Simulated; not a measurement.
# F2H4OSi2: one molecule under many settings

Aim: run F2H4OSi2 under a spread of inputs, and see what each costs and gives.

Program: an electronic-structure code, Gaussian basis. Level of theory: the settings change from run to run. These are calculated values, not measurements.

## (1) The geometry

The structure was relaxed beforehand with PBE0-D4 in a triple-zeta def2 set.

9 atoms, charge 0, spin multiplicity 1.

Atoms are counted from 1 here; the program's logs count them from 0.

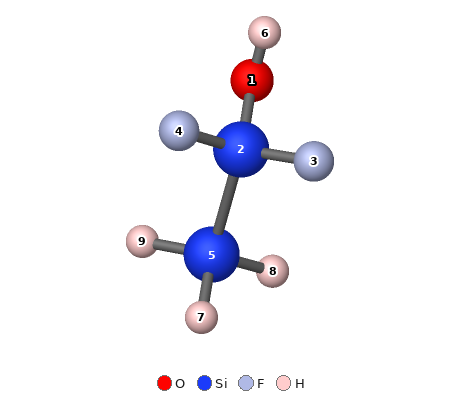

The structure; oxygen red, silicon blue, fluorine light blue, hydrogen pink; atoms are numbered from 1 in the order of the file.

## (2) B2PLYP/cc-pVDZ

Set apart from the defaults: charge -1, multiplicity 2, density fitting with cc-pVTZ-jkfit, high accuracy.

The input, in.yaml:

```yaml
crystal:
  periodic: [false, false, false]
  atoms:
    - {symbol: O, position_ang: [0.246275, 1.857014, 0.435899]}
    - {symbol: Si, position_ang: [0.784697, 0.367650, 0.089686]}
    - {symbol: F, position_ang: [1.734950, 0.412688, -1.186931]}
    - {symbol: F, position_ang: [1.721878, -0.161612, 1.262853]}
    - {symbol: Si, position_ang: [-1.031065, -1.048900, -0.252082]}
    - {symbol: H, position_ang: [0.864314, 2.570826, 0.606082]}
    - {symbol: H, position_ang: [-0.531073, -2.412103, -0.563665]}
    - {symbol: H, position_ang: [-1.841632, -0.542072, -1.388085]}
    - {symbol: H, position_ang: [-1.859943, -1.089791, 0.979043]}
basis:
  gaussian: {orbitals: cc-pVDZ, fitting: {mean_field: cc-pVTZ-jkfit}}
total_charge: -1
magnetization: {spin_polarized: true, initial_magnetization: 1}
hamiltonian: {xc: {name: B2PLYP}}
accuracy: high
```

Run with:

```bash
$ dft run in.yaml --threads 2 --pin off --events-out ev --progress --plain --max-ram 22528MiB --backend cpu
```

Log:

```text
Functional definition: B2PLYP
  name "B2PLYP"
  cite "Grimme, J. Chem. Phys. 124, 034108 (2006) doi:10.1063/1.2148954"
  cite "Becke, Phys. Rev. A 38, 3098 (1988) doi:10.1103/PhysRevA.38.3098"
  cite "Lee, Yang & Parr, Phys. Rev. B 37, 785 (1988) doi:10.1103/PhysRevB.37.785"
  parameter a = 0.53
  parameter c = 0.27
  exchange = (1 - a)*b88_x + a*exact_x
  correlation = (1 - c)*lyp_c + c*(mp2_os + mp2_ss)
599 factors; integrals over basis functions are off by at most 1.6e-1 eV
mean field evaluation 1: about -23281.4008 eV, gradient 2.2e1 eV
mean field evaluation 2: about -23281.4030 eV, gradient 2.2e1 eV
mean field evaluation 4: about -23283.5576 eV, gradient 2.9e0 eV
mean field evaluation 8: about -23283.6061 eV, gradient 8.6e-2 eV
mean field evaluation 16: about -23283.6071 eV, gradient 1.0e-3 eV
mean field evaluation 32: about -23283.5372 eV, gradient 2.3e0 eV
mean field -23283.60711718 eV, -855.6567793606 hartree, gradient 6.0e-8 eV, S^2 0.753379; 6 other end points of the search recorded, 0 dependent functions left out
13 core orbitals not correlated: weight in the atoms' cores, before any rotation towards them, 1.000 or more for the frozen orbitals, at most 0.000 for the correlated occupied ones
reference -23283.60714568 eV, -855.6567804080 hartree; 17, 16 occupied and 68, 69 virtual orbitals, 599 factors
second order -25.27672653 eV of doubles, -0.00000000 eV of singles
Total energy: -23290.43186184 eV, -855.9075841010 hartree
```

It took 18 s on 2 threads of AMD EPYC 7R13, shared host.

⟨S²⟩ 0.753.

## (3) B2GP-PLYP/cc-pVDZ

Options: charge +1, multiplicity 2, atoms shaken by 0.03 Å.

The input, in.yaml:

```yaml
crystal:
  periodic: [false, false, false]
  atoms:
    - {symbol: O, position_ang: [0.276874, 1.831324, 0.442152]}
    - {symbol: Si, position_ang: [0.733207, 0.388440, 0.093419]}
    - {symbol: F, position_ang: [1.736628, 0.488553, -1.230776]}
    - {symbol: F, position_ang: [1.659093, -0.133101, 1.231437]}
    - {symbol: Si, position_ang: [-1.060165, -0.962727, -0.269652]}
    - {symbol: H, position_ang: [0.904707, 2.571141, 0.619877]}
    - {symbol: H, position_ang: [-0.545690, -2.410021, -0.557112]}
    - {symbol: H, position_ang: [-1.844846, -0.515361, -1.416724]}
    - {symbol: H, position_ang: [-1.854241, -1.099494, 0.961010]}
basis:
  gaussian: {orbitals: cc-pVDZ}
total_charge: 1
magnetization: {spin_polarized: true, initial_magnetization: 1}
hamiltonian: {xc: {name: B2GP-PLYP}}
```

The command is unchanged.

Log:

```text
Functional definition: B2GP-PLYP
  name "B2GP-PLYP"
  cite "Karton, Tarnopolsky, Lamère, Schatz & Martin, J. Phys. Chem. A 112, 12868 (2008) doi:10.1021/jp801805p"
  cite "Becke, Phys. Rev. A 38, 3098 (1988) doi:10.1103/PhysRevA.38.3098"
  cite "Lee, Yang & Parr, Phys. Rev. B 37, 785 (1988) doi:10.1103/PhysRevB.37.785"
  parameter a = 0.65
  parameter c = 0.36
  exchange = (1 - a)*b88_x + a*exact_x
  correlation = (1 - c)*lyp_c + c*(mp2_os + mp2_ss)
923 factors; integrals over basis functions are off by at most 1.3e-3 eV
mean field evaluation 1: about -23257.3003 eV, gradient 5.5e1 eV
mean field evaluation 2: about -23257.3714 eV, gradient 5.5e1 eV
mean field evaluation 4: about -23267.0558 eV, gradient 1.4e1 eV
mean field evaluation 8: about -23268.2462 eV, gradient 9.4e-1 eV
mean field evaluation 16: about -23268.6531 eV, gradient 1.3e0 eV
mean field evaluation 32: about -23268.6750 eV, gradient 6.6e-2 eV
mean field -23268.67553312 eV, -855.1080537674 hartree, gradient 2.3e-6 eV, S^2 0.758291; 4 other end points of the search recorded, 0 dependent functions left out
13 core orbitals not correlated: weight in the atoms' cores, before any rotation towards them, 1.000 or more for the frozen orbitals, at most 0.000 for the correlated occupied ones
reference -23268.67564681 eV, -855.1080579454 hartree; 16, 15 occupied and 69, 70 virtual orbitals, 923 factors
second order -23.38404291 eV of doubles, -0.00000000 eV of singles
Total energy: -23277.09390226 eV, -855.4174231271 hartree
```

Wall time 10 s (2 threads of AMD EPYC 7R13, shared host).

⟨S²⟩ 0.758.

## (4) SVWN5/def2-TZVPP

Options: atoms shaken by 0.08 Å, a grid of angular degree 11, high accuracy.

The input, in.yaml:

```yaml
crystal:
  periodic: [false, false, false]
  atoms:
    - {symbol: O, position_ang: [0.159427, 1.876307, 0.569061]}
    - {symbol: Si, position_ang: [0.709595, 0.436462, 0.109637]}
    - {symbol: F, position_ang: [1.744945, 0.348650, -1.029561]}
    - {symbol: F, position_ang: [1.643963, -0.362040, 1.287382]}
    - {symbol: Si, position_ang: [-1.069216, -1.082655, -0.335101]}
    - {symbol: H, position_ang: [0.802699, 2.640249, 0.656054]}
    - {symbol: H, position_ang: [-0.619594, -2.429919, -0.483491]}
    - {symbol: H, position_ang: [-1.807696, -0.617714, -1.429498]}
    - {symbol: H, position_ang: [-1.861620, -1.131786, 0.997929]}
basis:
  gaussian: {orbitals: def2-TZVPP, final_grid: {core_spheres: 5, valence_spheres: 4, degree: 11}}
hamiltonian: {xc: {name: SVWN5}}
accuracy: high
output: {forces: true}
```

Launched as before.

Log:

```text
Functional definition: SVWN5
  name "SVWN5"
  cite "Dirac, Proc. Camb. Phil. Soc. 26, 376 (1930) doi:10.1017/S0305004100016108"
  cite "Slater, Phys. Rev. 81, 385 (1951) doi:10.1103/PhysRev.81.385"
  cite "Vosko, Wilk & Nusair, Can. J. Phys. 58, 1200 (1980) doi:10.1139/p80-159"
  exchange = slater_x
  correlation = vwn5_c
3977 factors; integrals over basis functions are off by at most 2.7e-8 eV
mean field evaluation 1: about -23189.0861 eV, gradient 7.3e1 eV
mean field evaluation 2: about -23159.7668 eV, gradient 1.5e2 eV
mean field evaluation 4: about -23197.2101 eV, gradient 1.2e1 eV
mean field evaluation 8: about -23197.4019 eV, gradient 1.2e0 eV
mean field evaluation 16: about -23197.4041 eV, gradient 1.8e-4 eV
mean field -23197.40405684 eV, -852.4888753237 hartree, gradient 6.5e-8 eV, S^2 0.000000; 0 other end points of the search recorded, 0 dependent functions left out
the calculation of the forces begins
reference -23197.40406272 eV, -852.4888755397 hartree; 29, 29 occupied and 204, 204 virtual orbitals, 3977 factors
Total energy: -23197.40406272 eV, -852.4888755397 hartree
Atom 0 at     0.159427     1.876307     0.569061 Å, force     1.070315     1.358399     0.094097 eV/Å
Atom 1 at     0.709595     0.436462     0.109637 Å, force    -0.165766    -3.218194     2.702909 eV/Å
Atom 2 at     1.744945     0.348650    -1.029561 Å, force     1.107894     0.689662    -1.624607 eV/Å
Atom 3 at     1.643963    -0.362040     1.287382 Å, force    -1.524812     1.504734    -1.261818 eV/Å
Atom 4 at    -1.069216    -1.082655    -0.335101 Å, force     0.714337     1.036735     2.827174 eV/Å
Atom 5 at     0.802699     2.640249     0.656054 Å, force    -0.829475    -1.039804    -0.125462 eV/Å
Atom 6 at    -0.619594    -2.429919    -0.483491 Å, force     0.576677    -1.053873    -0.377830 eV/Å
Atom 7 at    -1.807696    -0.617714    -1.429498 Å, force    -1.128531     0.527158    -1.426142 eV/Å
Atom 8 at    -1.861620    -1.131786     0.997929 Å, force     0.179361     0.195183    -0.808320 eV/Å
Dipole moment:    -0.161376     0.394337    -0.155958 e Å
```

Run time: 13 s. Hardware: 2 threads of AMD EPYC 7R13, shared host; peak memory 1.2 GiB.

Largest force 4.206 eV/Å, dipole 2.18 D.

## (5) B3LYP/def2-TZVPD

Options: D3(BJ) dispersion.

The input, in.yaml:

```yaml
crystal:
  periodic: [false, false, false]
  atoms:
    - {symbol: O, position_ang: [0.246275, 1.857014, 0.435899]}
    - {symbol: Si, position_ang: [0.784697, 0.367650, 0.089686]}
    - {symbol: F, position_ang: [1.734950, 0.412688, -1.186931]}
    - {symbol: F, position_ang: [1.721878, -0.161612, 1.262853]}
    - {symbol: Si, position_ang: [-1.031065, -1.048900, -0.252082]}
    - {symbol: H, position_ang: [0.864314, 2.570826, 0.606082]}
    - {symbol: H, position_ang: [-0.531073, -2.412103, -0.563665]}
    - {symbol: H, position_ang: [-1.841632, -0.542072, -1.388085]}
    - {symbol: H, position_ang: [-1.859943, -1.089791, 0.979043]}
basis:
  gaussian: {orbitals: def2-TZVPD}
hamiltonian: {xc: {name: B3LYP}, dispersion: d3bj}
```

The command is unchanged.

Log:

```text
Functional definition: B3LYP
  name "B3LYP"
  cite "Stephens, Devlin, Chabalowski & Frisch, J. Phys. Chem. 98, 11623 (1994) doi:10.1021/j100096a001"
  cite "Becke, Phys. Rev. A 38, 3098 (1988) doi:10.1103/PhysRevA.38.3098"
  cite "Lee, Yang & Parr, Phys. Rev. B 37, 785 (1988) doi:10.1103/PhysRevB.37.785"
  cite "Vosko, Wilk & Nusair, Can. J. Phys. 58, 1200 (1980) doi:10.1139/p80-159"
  parameter a0 = 0.2
  parameter ax = 0.72
  parameter ac = 0.81
  exchange = (1 - a0 - ax)*slater_x + ax*b88_x + a0*exact_x
  correlation = (1 - ac)*vwn_rpa_c + ac*lyp_c
1360 factors; their error is unknown
mean field evaluation 1: about -23304.0526 eV, gradient 7.2e1 eV
mean field evaluation 2: about -23290.0988 eV, gradient 1.2e2 eV
mean field evaluation 4: about -23311.4046 eV, gradient 6.5e0 eV
mean field evaluation 8: about -23311.4626 eV, gradient 2.3e-2 eV
mean field evaluation 16: about -23311.4843 eV, gradient 2.8e-5 eV
mean field -23311.48429135 eV, -856.6812466156 hartree, gradient 2.8e-5 eV, S^2 0.000000; 0 other end points of the search recorded, 0 dependent functions left out
reference -23311.48460999 eV, -856.6812583255 hartree; 29, 29 occupied and 213, 213 virtual orbitals, 1360 factors
Total energy: -23311.80756782 eV, -856.6931268067 hartree
```

Run time: 4.5 s. Hardware: 2 threads of AMD EPYC 7R13, shared host; peak memory 0.55 GiB.

## (6) r2SCANh/STO-3G

This run has a grid of angular degree 23, the search for lower states set to light.

in.yaml, as its differences from that of step 5:

```diff
@@ -13,3 +13,4 @@
 basis:
-  gaussian: {orbitals: def2-TZVPD}
-hamiltonian: {xc: {name: B3LYP}, dispersion: d3bj}
+  gaussian: {orbitals: STO-3G, final_grid: {core_spheres: 8, valence_spheres: 7, degree: 23}}
+hamiltonian: {xc: {name: r2SCANh}}
+scf: {lower_state_search: light}
```

The command is unchanged.

Log:

```text
Functional definition: r2SCANh
  name "r2SCANh"
  cite "Bursch, Neugebauer, Ehlert & Grimme, J. Chem. Phys. 156, 134105 (2022) doi:10.1063/5.0086040"
  cite "Furness, Kaplan, Ning, Perdew & Sun, J. Phys. Chem. Lett. 11, 8208 (2020) doi:10.1021/acs.jpclett.0c02405"
  cite "Furness, Kaplan, Ning, Perdew & Sun, J. Phys. Chem. Lett. 11, 9248 (2020) doi:10.1021/acs.jpclett.0c03077"
  parent r2scan
  parameter a = 0.1
  parameter k0 = 0.174
  parameter k1 = 0.065
  parameter a1 = 4.9479
  exchange = (1 - a)*r2scan_x(k0 = k0, k1 = k1, a1 = a1) + a*exact_x
  correlation = r2scan_c
456 factors; integrals over basis functions are off by at most 4.7e-5 eV
mean field evaluation 1: about -23005.7119 eV, gradient 3.0e1 eV
mean field evaluation 2: about -23006.1991 eV, gradient 2.9e1 eV
mean field evaluation 4: about -23008.9010 eV, gradient 3.6e-1 eV
mean field evaluation 8: about -23008.8764 eV, gradient 4.5e-3 eV
mean field -23008.87644102 eV, -845.5606132309 hartree, gradient 3.0e-5 eV, S^2 0.000000; 0 other end points of the search recorded, 0 dependent functions left out
reference -23008.87644468 eV, -845.5606133654 hartree; 29, 29 occupied and 8, 8 virtual orbitals, 456 factors
Total energy: -23008.87644468 eV, -845.5606133654 hartree
```

Run time: 0.6 s. Hardware: 2 threads of AMD EPYC 7R13, shared host.

[end of part 1 of 2]
